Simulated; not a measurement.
**BN (P6_3mc): H_i (6-fold void), q = −1**

How does the lattice of BN (P6_3mc) respond to H_i (6-fold void) at charge −1, and which states lie at the filling edge? The model is a cell of 128 host atoms with 1 H put in.

Main program and level: unnamed code; plane-wave PAW DFT, r2SCAN; relaxation and single points of a defect supercell at fixed charge in a uniform background.

## Step 1: The starting structure

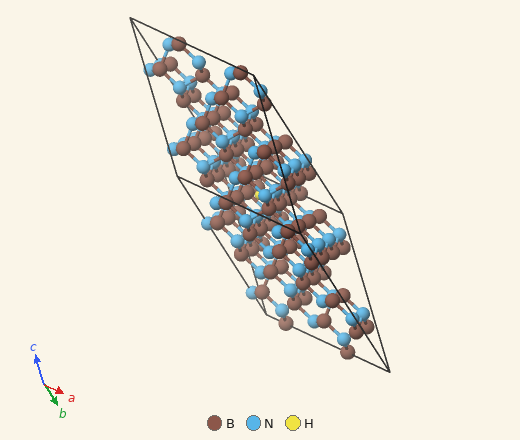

Start, viewed slightly off an axis; boron brown, nitrogen blue, hydrogen yellow. Some periodic images of atoms are drawn too.

The cell holds 129 atoms: 64 B, 64 N and 1 H. Its edges and angles: a = 12.182 Å, b = 12.182 Å, c = 9.832 Å, α = 126.2°, β = 126.2°, γ = 92.6°. It derives from BN (space group P6_3mc). Nearest the centre at fractional (0.047, 0.047, 0.000): H129 at 0.00 Å, B116 at 1.67 Å, N58 at 1.67 Å, B1 at 1.67 Å, N11 at 1.67 Å, B67 at 1.67 Å, N9 at 1.67 Å, B87 at 1.97 Å. The cell carries charge −1.

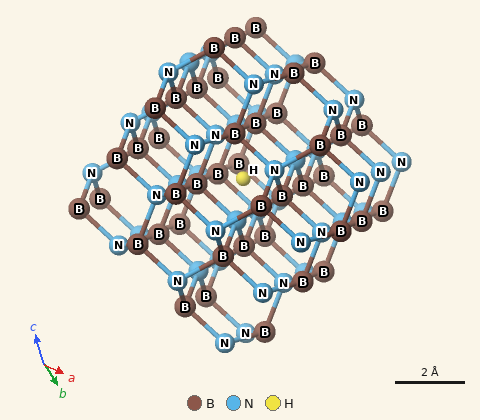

The atoms within 5 Å of the centre.

Screening for the image-charge correction: ε∞ = (4.59, 4.59, 4.76), ε0 = (6.67, 6.67, 7.23), computed on the host (DFPT, PBEsol, on the r2SCAN cell), and a cell off the functional's own equilibrium shifts the ionic part.

The cell's shortest repeat is 9.8 Å.

## Step 2: Geometry, r2SCAN

Random displacements of about 0.05 Å break the site symmetry at the start, so that the relaxation can reach a distorted minimum if there is one. Forces are taken at one point at (¼, ¼, ¼). The cell holds 1 electron more than the neutral one, with a uniform background that keeps it neutral on the whole.

qm1.relax/input.yaml reads:

```yaml
crystal:
  lattice:
    - [-3.81497882, 2.20257905, 4.20687859]
    - [3.81497882, -2.20257905, 4.20687859]
    - [1.27165961, 2.20257905, -4.20687859]
  atoms:
    - { symbol: B, position: [0.33368227, 0.16701561, 0.5] }
    - { symbol: B, position: [0.33368227, 0.66701561, 0.0] }
    - { symbol: B, position: [0.83368227, 0.16701561, 0.0] }
    - { symbol: B, position: [0.83368227, 0.66701561, 0.5] }
    - { symbol: B, position: [0.41701561, 0.08368227, 0.0] }
    - { symbol: B, position: [0.41701561, 0.58368227, 0.5] }
    - { symbol: B, position: [0.91701561, 0.08368227, 0.5] }
    - { symbol: B, position: [0.91701561, 0.58368227, 0.0] }
    - { symbol: "N", position: [0.02098439, 0.35431773, 0.0] }
    - { symbol: "N", position: [0.02098439, 0.85431773, 0.5] }
    - { symbol: "N", position: [0.52098439, 0.35431773, 0.5] }
    - { symbol: "N", position: [0.52098439, 0.85431773, 0.0] }
    - { symbol: "N", position: [0.10431773, 0.27098439, 0.5] }
    - { symbol: "N", position: [0.10431773, 0.77098439, 0.0] }
    - { symbol: "N", position: [0.60431773, 0.27098439, 0.0] }
    - { symbol: "N", position: [0.60431773, 0.77098439, 0.5] }
  supercell: [2, 2, 2]
  defects: [{ interstitial: { symbol: H, position: [0.047, 0.047, 0.0] } }]
total_charge: -1
basis:
  ecutwfc: 500
  xc_grid: 2
hamiltonian:
  xc: r2scan
  pseudopotentials: { kind: paw, paw: { folder: soft_1 } }
kpoints:
  mp_grid: { grid: [1, 1, 1], shift: [0.25, 0.25, 0.25] }
scf:
  occupations: { method: fixed }
  max_iter: 80
output:
  forces: true
  charged_corrections: { epsilon: [4.59, 4.59, 4.76], static_epsilon: [6.67, 6.67, 7.23] }
relax:
  f_tol: 0.02
  max_steps: 80
  random_displacement: { amplitude: 0.05, seed: 6600 }
checkpoint:
  write: "../qm1.relax.run"
  compress: false
  write_wavefunctions: true
  write_every: 100000
```

The run is started by

```
$ dft run input.yaml --threads 8 --pin off --max-ram 22609MiB --backend cpu --events-out ev --progress --plain --runs-dir out
```

Numbers of over 12 decimals in the logs are rounded to 6 here.

The program printed:

```text
[... repeated set-up lines and file paths are left out, and long positions are rounded to six places ...]
Engine: dft, aarch64-unknown-linux-gnu
Pseudopotentials: kind: paw
Pseudopotential: B, paw, valence charge 3, recommended cutoff 500 eV (meta_gga), soft_1/B.paw
Pseudopotential: N, paw, valence charge 5, recommended cutoff 500 eV (meta_gga), soft_1/N.paw
Pseudopotential: H, paw, valence charge 1, recommended cutoff 500 eV (meta_gga), soft_1/H.paw
Functional definition: r2SCAN
  parameter k0 = 0.174
  parameter k1 = 0.065
  parameter a1 = 4.9479
  exchange = r2scan_x(k0 = k0, k1 = k1, a1 = a1)
  correlation = r2scan_c
Crystal: 129 atoms, lattice volume = 754.123 Å³
Basis set: ecut = 500 eV, 19137 PW (Γ), exchange–correlation on 180×180×144 points (8 copies of the dense FFT grid, shifted against one another)
Bands: 386, of which v1, the nominal top of the filled ones, is band 257 counted from 1 (256 counted from 0)
Symmetry: 1 space group operations
k-points: 1
Non-local potential: B, projectors of the file, l = 0: 2, l = 1: 2, l = 2: 1
Non-local potential: N, projectors of the file, l = 0: 2, l = 1: 2, l = 2: 1
Non-local potential: H, projectors of the file, l = 0: 2, l = 1: 1
PAW form: soft (Blöchl's): semilocal exchange-correlation on the pseudo side does not see the compensation charge
PAW frozen core: B, regenerated for the run's functional (the file was generated under x = pbe(κ = 0.804, μ = 0.219515), c = pbe(β = 0.066725))
PAW frozen core: N, regenerated for the run's functional (the file was generated under x = pbe(κ = 0.804, μ = 0.219515), c = pbe(β = 0.066725))
PAW one-centre angular grid: B, 302 points (default); XC on 223 of its mesh's 2233 points in the sphere
PAW one-centre angular grid: N, 302 points (default); XC on 160 Gauss nodes
PAW one-centre angular grid: H, 302 points (default); XC on 160 Gauss nodes
Initial density: superposition of atomic densities (chi_scale 0.1, normalization cell, long waves kept (reshape's long-wave potential 0.06 eV rms))
Initial wavefunctions: pseudopotential atomic-orbital guess
Functional: x = r2scan, c = r2scan; τ floored in thin density (d = 2e-4 eV/Å³)
SCF iter   1: F=—  HF=-34820.248788 eV  |F-HF|=—  |Δ(HF+E_count)|=         —  Δρ=1.45e-1  dr2=1.31e2  dr2_τ=3.18e1  ethr=3.10e-3  ⟨swp⟩=5.0  Hψ=1308  notcnv=0  defer=127
preconditioner: auto → Resta (q_TF=auto, 2.559 Å⁻¹)  ε∞=3.5  [insulator: Δε(μ)=3.577 eV  Ē_g=19.224 eV  n_scr=192 (ndim 8)  ℏωp=30.7 eV  f_vac=0.000  ε∞_Penn≈3.5]
SCF iter   2: F=—  HF=-34800.378105 eV  |F-HF|=—  |Δ(HF+E_count)|=    1.99e1  Δρ=6.64e-2  dr2=2.21e1  dr2_τ=2.38e0  ethr=3.10e-3  ⟨swp⟩=3.0  Hψ=657  notcnv=0  defer=127
SCF iter   3: F=—  HF=-34803.831677 eV  |F-HF|=—  |Δ(HF+E_count)|=    3.45e0  Δρ=2.39e-2  dr2=3.06e0  dr2_τ=2.28e-1  ethr=3.10e-3  ⟨swp⟩=3.0  Hψ=570  notcnv=0  defer=127
SCF iter   4: F=—  HF=-34803.886464 eV  |F-HF|=—  |Δ(HF+E_count)|=   5.48e-2  Δρ=2.48e-3  dr2=2.07e-2  dr2_τ=5.36e-3  ethr=5.96e-4  ⟨swp⟩=3.0  Hψ=653  notcnv=0  defer=127
SCF iter   5: F=—  HF=-34803.900213 eV  |F-HF|=—  |Δ(HF+E_count)|=   1.37e-2  Δρ=7.62e-4  dr2=2.36e-3  dr2_τ=3.81e-4  ethr=4.02e-6  ⟨swp⟩=3.0  Hψ=463  notcnv=0  defer=127
SCF iter   6: F=—  HF=-34803.901249 eV  |F-HF|=—  |Δ(HF+E_count)|=   1.04e-3  Δρ=1.97e-4  dr2=2.32e-4  dr2_τ=4.84e-5  ethr=4.59e-7  ⟨swp⟩=3.0  Hψ=516  notcnv=0  defer=127
SCF iter   7: F=-34803.901229 eV  HF=-34803.901227 eV  |F-HF|=1.76e-6  |Δ(HF+E_count)|=   2.17e-5  Δρ=3.58e-5  dr2=5.73e-6  dr2_τ=1.34e-6  ethr=1.95e-9  ⟨swp⟩=3.0  Hψ=1421  notcnv=0
SCF 1 converged in 7 iterations: F = -34803.901229 eV  dr2 = 5.73e-6
  greatest PAW one-centre occupation: 0.807 electrons in one spin orbital (limit 2), on the N atom at site 110 (counted from 0), in its partial waves of l = 0
relax step   1: F+E_penalty+E_count = -34803.90122924 eV  Δ(F+E_penalty+E_count) = +0.000e0 eV  max|allowed force component| = 3.484e0 eV/Å  Δτ_max = 0.0000 Å  (7 SCF iters, dr2 threshold 1.00e-5 eV, accepted)
[... the SCF cycles and remarks between the steps are left out from here to the last step ...]
relax step   2: F+E_penalty+E_count = -34809.47736597 eV  Δ(F+E_penalty+E_count) = -5.576e0 eV  max|allowed force component| = 2.489e0 eV/Å  Δτ_max = 0.1862 Å  (6 SCF iters, dr2 threshold 1.00e-4 eV, accepted)
relax step   3: F+E_penalty+E_count = -34811.38741637 eV  Δ(F+E_penalty+E_count) = -1.910e0 eV  max|allowed force component| = 5.042e-1 eV/Å  Δτ_max = 0.1118 Å  (6 SCF iters, dr2 threshold 1.00e-4 eV, accepted)
relax step   4: F+E_penalty+E_count = -34811.44737208 eV  Δ(F+E_penalty+E_count) = -5.996e-2 eV  max|allowed force component| = 2.563e-1 eV/Å  Δτ_max = 0.0229 Å  (4 SCF iters, dr2 threshold 1.59e-5 eV, accepted)
relax step   5: F+E_penalty+E_count = -34811.45717164 eV  Δ(F+E_penalty+E_count) = -9.800e-3 eV  max|allowed force component| = 2.802e-1 eV/Å  Δτ_max = 0.0166 Å  (4 SCF iters, dr2 threshold 4.11e-6 eV, accepted)
relax step   6: F+E_penalty+E_count = -34811.47832902 eV  Δ(F+E_penalty+E_count) = -2.116e-2 eV  max|allowed force component| = 1.155e0 eV/Å  Δτ_max = 0.1952 Å  (5 SCF iters, dr2 threshold 2.03e-5 eV, accepted)
relax step   7: F+E_penalty+E_count = -34811.51449840 eV  Δ(F+E_penalty+E_count) = -3.617e-2 eV  max|allowed force component| = 4.477e-1 eV/Å  Δτ_max = 0.1209 Å  (5 SCF iters, dr2 threshold 1.00e-4 eV, accepted)
relax step   8: F+E_penalty+E_count = -34811.64745328 eV  Δ(F+E_penalty+E_count) = -1.330e-1 eV  max|allowed force component| = 5.223e-1 eV/Å  Δτ_max = 0.1918 Å  (5 SCF iters, dr2 threshold 3.01e-5 eV, accepted)
relax step   9: F+E_penalty+E_count = -34811.67545290 eV  Δ(F+E_penalty+E_count) = -2.800e-2 eV  max|allowed force component| = 2.154e-1 eV/Å  Δτ_max = 0.0347 Å  (4 SCF iters, dr2 threshold 4.10e-5 eV, accepted)
relax step  10: F+E_penalty+E_count = -34811.68520742 eV  Δ(F+E_penalty+E_count) = -9.755e-3 eV  max|allowed force component| = 6.306e-2 eV/Å  Δτ_max = 0.0119 Å  (4 SCF iters, dr2 threshold 7.90e-6 eV, accepted)
SCF iter   1: F=—  HF=-34811.686042 eV  |F-HF|=—  |Δ(HF+E_count)|=         —  Δρ=2.65e-4  dr2=3.41e-4  dr2_τ=5.38e-4  ethr=8.10e-7  ⟨swp⟩=4.0  Hψ=729  notcnv=0  defer=127
SCF iter   2: F=—  HF=-34811.686099 eV  |F-HF|=—  |Δ(HF+E_count)|=   5.64e-5  Δρ=1.42e-4  dr2=8.14e-5  dr2_τ=2.53e-6  ethr=6.64e-8  ⟨swp⟩=3.0  Hψ=594  notcnv=0  defer=127
SCF iter   3: F=—  HF=-34811.686010 eV  |F-HF|=—  |Δ(HF+E_count)|=   8.85e-5  Δρ=1.81e-5  dr2=1.29e-6  dr2_τ=2.99e-7  ethr=1.58e-8  ⟨swp⟩=2.0  Hψ=456  notcnv=0  defer=127
SCF iter   4: F=—  HF=-34811.686010 eV  |F-HF|=—  |Δ(HF+E_count)|=   2.45e-7  Δρ=4.97e-6  dr2=1.01e-7  dr2_τ=1.80e-8  ethr=1.95e-11  ⟨swp⟩=5.0  Hψ=1158  notcnv=0
SCF iter   5: F=-34811.686010 eV  HF=-34811.686010 eV  |F-HF|=4.29e-10  |Δ(HF+E_count)|=   2.52e-8  Δρ=1.20e-6  dr2=6.81e-9  dr2_τ=1.54e-9  ethr=1.95e-11  ⟨swp⟩=4.0  Hψ=915  notcnv=0
SCF 11 converged in 5 iterations: F = -34811.686010 eV  dr2 = 6.81e-9
relax step  11: F+E_penalty+E_count = -34811.68601044 eV  Δ(F+E_penalty+E_count) = -8.030e-4 eV  max|allowed force component| = 1.360e-2 eV/Å  Δτ_max = 0.0032 Å  (5 SCF iters, accepted)
NSCF: frozen V_eff on 1 k-points
the band table was solved once a step of the walk had ended and its energy, with any forces and stress, was formed, with the checks that follow a solve (1935 applications of the Hamiltonian). They found nothing against the state; [...]
iter 1 solved again at ethr=1.33e-12 eV; its pass at ethr=3.10e-3 eV (dr2=6.86e-9 eV) is discarded
SCF iter   1: F=—  HF=-34811.686010 eV  |F-HF|=—  |Δ(HF+E_count)|=         —  Δρ=1.21e-6  dr2=6.84e-9  dr2_τ=1.55e-9  ethr=1.33e-12  ⟨swp⟩=2.0  Hψ=1123  notcnv=0
SCF iter   2: F=-34811.686010 eV  HF=-34811.686010 eV  |F-HF|=9.39e-10  |Δ(HF+E_count)|=  5.82e-10  Δρ=5.85e-7  dr2=1.38e-9  dr2_τ=1.63e-10  ethr=1.33e-12  ⟨swp⟩=3.0  Hψ=841  notcnv=0
SCF 12 converged in 2 iterations: F = -34811.686010 eV  dr2 = 1.38e-9
NSCF: frozen V_eff on 1 k-points
the band table was solved once a step of the walk had ended and its energy, with any forces and stress, was formed, with the checks that follow a solve (1193 applications of the Hamiltonian). They found nothing against the state; [...]
SCF converged after 2 iterations
Free energy (F): -34811.686010 eV
Harris-Foulkes:  -34811.686010 eV  (|F-HF|=9.39e-10)
Internal energy: -34811.686010 eV  (E = F + TS)
E sigma→0 (E₀):  -34811.686010 eV
Fermi energy:    12.684577 eV
--- Per-component energies (eV) ---
  E_band       = 1432.907665
  E_kinetic    = 11838.547515
  E_local      = -10223.777330  (includes V_loc(G=0)·N_el)
  E_nonlocal   = 2671.508346
  E_hartree    = 3200.304512
  E_xc         = -5913.142310
  E_vxc        = -8142.652551  (∫ρ·V_xc dr)
  E_paw        = -13432.793809  (= ΣΔE_a)
  E_vpaw       = -1555.600131  (= ΣTr[D̂ρ^β])
  E_aug_tail   = 0.001281  (compensation charges beyond the density's cutoff)
  E_vtau       = 444.271480  (kinetic-family band-sum trace: ∫τ·v_τ [+ j·A + Jᵃ·Aᵃ] dr)
  E_ewald      = -22949.261766
  E_core_change = -3.072450  (= ΣΔE_core)
  E_smearing   = -0.000000  (= −TS)
  E_closure    = -0.000000  (closes the sum)
  E_deformation_potential = -20.872744  (in the stress; not in F)
  Σ components = -34811.686010   (vs F -34811.686010, Δ=0.00e0)
--- Forces (eV/Å), atoms counted from 1 ---
  atom   1  B      0.01360590     0.00084508    -0.00229014
  atom   2  B     -0.00864240     0.00602322     0.00336851
  [... 3 atoms left out ...]
  atom   6  B      0.00376704    -0.00284864     0.00116836
  [... 2 atoms left out ...]
  atom   9  N      0.00880365    -0.00496224    -0.00093851
  [... 1 atom left out ...]
  atom  11  N     -0.00530857    -0.01093874    -0.00352312
  [... 1 atom left out ...]
  atom  13  N     -0.00273664     0.00134508     0.00438014
  [... 44 atoms left out ...]
  atom  58  N      0.00748608     0.01154912    -0.00239600
  [... 8 atoms left out ...]
  atom  67  B     -0.00559049     0.00267131    -0.00467624
  [... 19 atoms left out ...]
  atom  87  B      0.00552687    -0.00420161     0.00303129
  [... 28 atoms left out ...]
  atom 116  B      0.00861716    -0.00301437    -0.00741559
  [... 12 atoms left out ...]
  atom 129  H     -0.01326884     0.00867655     0.00007395
  max |Σ_I F_I| component: 3.77e-3 eV/Å
--- Charged-cell corrections in eV (Makov–Payne, q = -1.000 e, ε = [6.670, 6.670, 7.230]) ---
  F (periodic)     = -34811.686010  (uncorrected; the corrections below are reported, never added to it)
  E_corr1          = +0.332782  (monopole, q²α_M/2ε̄L, of the cell on which ε is isotropic)
  F Makov-Payne    = -34811.353228  (F + E_corr1; no measured alignment; for a localised charge, not one spread in a band: unchecked)
  no potential alignment in this run, which stands beside a crystal: run the host's input off dft write-host-input, and read the two finished runs by dft place-levels (neither reads a slab, a wire or a sheet, whose cell leaves a vacuum)
--- Band table (eV) ---
  k-point 0: bands = ["-9.9241", "-9.8624", "-9.2257", "-9.2122", [... 378 left out ...] "24.0201", "24.0226", "24.0398", "24.1368"]
--- Relaxed structure (11 steps of the walk, 11 accepted, 0 SCFs on fresh bases) ---
  F+E_penalty+E_count = -34811.68601044 eV   max|allowed force component| = 1.360e-2 eV/Å
  atoms:
    - { symbol: B, position: [0.165651, 0.083077, 0.248520] }
    - { symbol: B, position: [0.166896, 0.333929, -0.000375] }
    [... 3 atoms left out ...]
    - { symbol: B, position: [0.210562, 0.294239, 0.250948] }
    [... 2 atoms left out ...]
    - { symbol: N, position: [0.013251, 0.182089, -0.000370] }
    [... 1 atom left out ...]
    - { symbol: N, position: [0.265479, 0.180196, 0.255068] }
    [... 1 atom left out ...]
    - { symbol: N, position: [0.056198, 0.138840, 0.262648] }
    [... 44 atoms left out ...]
    - { symbol: N, position: [0.010025, 0.924743, 0.744168] }
    [... 8 atoms left out ...]
    - { symbol: B, position: [0.948577, 0.069080, -0.000361] }
    [... 19 atoms left out ...]
    - { symbol: B, position: [0.959242, 0.042914, 0.748314] }
    [... 28 atoms left out ...]
    - { symbol: B, position: [0.916719, 0.834141, 0.750641] }
    [... 12 atoms left out ...]
    - { symbol: H, position: [0.034564, 0.035215, -0.000369] }
```

Elapsed: 5.3 min, on 8 threads of Arm Neoverse V2, shared host; peak memory 2.8 GiB.

Step by step:

| step | energy less that of the first step (eV) | largest force component (eV/Å) |
| --- | --- | --- |
| 1 | 0.0000 | 3.4842 |
| 2 | -5.5761 | 2.4893 |
| 3 | -7.4862 | 0.5042 |
| 4 | -7.5461 | 0.2563 |
| 5 | -7.5559 | 0.2802 |
| 6 | -7.5771 | 1.1546 |
| 7 | -7.6133 | 0.4477 |
| 8 | -7.7462 | 0.5223 |
| 9 | -7.7742 | 0.2154 |
| 10 | -7.7840 | 0.0631 |
| 11 | -7.7848 | 0.0136 |

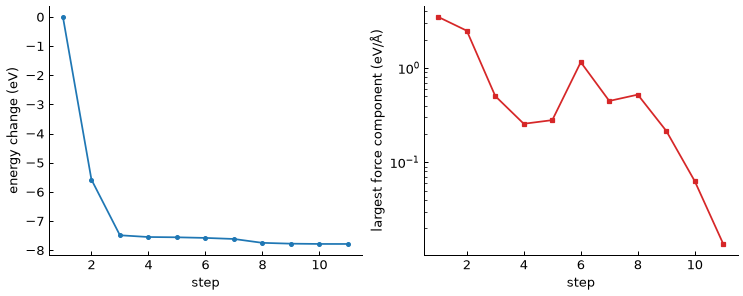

Energy and largest force along the relaxation.

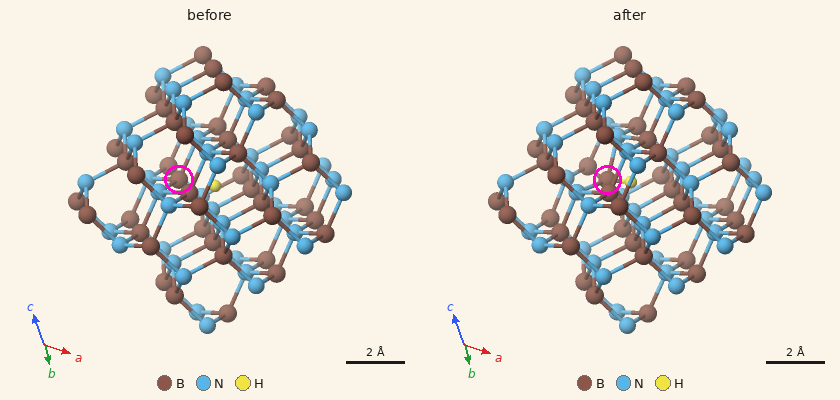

Before and after: the atoms that start within 5 Å of the centre. B67, which moves most, is ringed if it is among them.

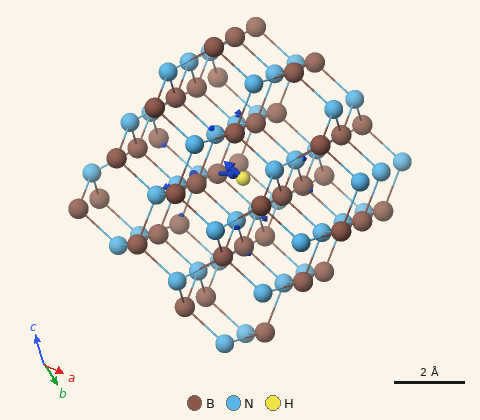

Displacements in the relaxation from the typed sites near the centre, exaggerated, the mean shift taken out; the longest in the cell stands for 0.43 Å.

The atoms that moved most (Å, from the sites as typed, ahead of the random displacement, the mean shift of all atoms taken out):

| atom | dx | dy | dz | length |
| --- | --- | --- | --- | --- |
| B67 | -0.351 | 0.203 | 0.150 | 0.432 |
| H129 | 0.006 | -0.004 | -0.200 | 0.200 |
| N79 | 0.089 | -0.052 | -0.039 | 0.110 |
| N13 | 0.029 | 0.060 | -0.043 | 0.079 |
| N128 | -0.037 | -0.055 | -0.043 | 0.079 |
| N9 | 0.018 | -0.010 | 0.069 | 0.072 |
| N46 | -0.032 | 0.019 | -0.035 | 0.051 |
| B69 | 0.021 | -0.012 | 0.037 | 0.044 |

The largest force component ends at 0.0136 eV/Å, within the tolerance of 0.02 eV/Å. The energy fell by 7.78 eV, counted from the randomly displaced start.

Neighbours of H129 at the end:

| atom | distance (Å) |
| --- | --- |
| B67 | 1.143 |
| B1 | 1.577 |
| B116 | 1.577 |
| N11 | 1.813 |
| N58 | 1.814 |
| N9 | 1.820 |
| N46 | 1.901 |
| N128 | 1.912 |
| N13 | 1.912 |

Among the atoms that came to bonding distance: B67–H129 1.14 Å (from 1.67).

[end of part 1 of 2]

[Logs are printed without paths, hosts, clocks, repeated set-up lines and the standing remarks that a program may print on its own settings, such as how far it seeks lower states.]

[Hosts, paths, dates, database ids (printed as entryN), source tags and the programs' standing remarks are cut or masked in the printed files.]

[A defect's name tells the site on which it was built; relaxed atoms can leave that site.]

[For some hosts the program warned that the k-mesh of the response run may be too coarse for force constants and the static dielectric constant; such warnings are not shown here.]
